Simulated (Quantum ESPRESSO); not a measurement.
# The crystal structure of PbO₂

PbO₂ (space group Fm3̄m, No. 225), with a = 5.284 Å. This is the relaxed structure, by LDA in Quantum ESPRESSO.

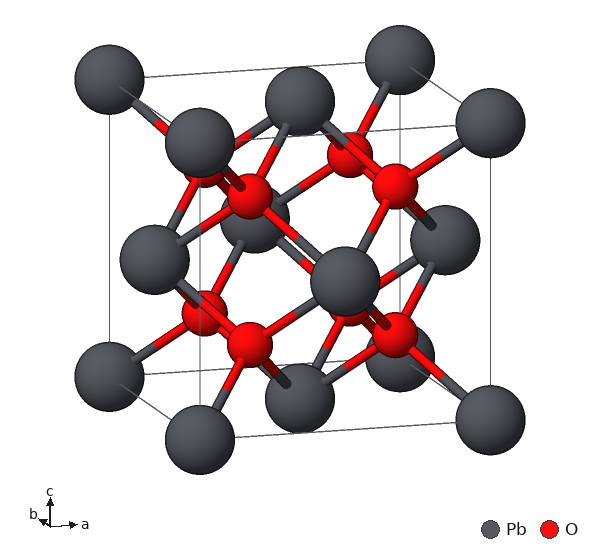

The picture shows more atoms than one cell owns: a corner is shared by eight cells, an edge by four and a face by two. That gives:

| element | place | drawn | share of each | atoms |
| --- | --- | --- | --- | --- |
| Pb | at a corner | 8 | 1/8 | 1 |
| Pb | on a face | 6 | 1/2 | 3 |
| O | inside | 8 | 1 | 8 |

So the cell holds 4 Pb and 8 O, which is four formula units of PbO₂.

Its volume is 147.52 Å³ and the atoms in it weigh 956.79 u, so the density is 956.79 × 1.6605 / 147.52 = 10.77 g/cm³.

Whether PbO₂ takes this structure at room conditions isn't tested here.

Cost of the run (Quantum ESPRESSO's pw.x, cell relaxation, LDA, PbO2, 3 atoms, k-mesh 10×10×10, cutoff 1142.9 eV): 50 s of wall time on 8 MPI ranks of Intel Xeon at 2.70GHz, shared host.

[This study's Quantum ESPRESSO runs used version 7.5.]
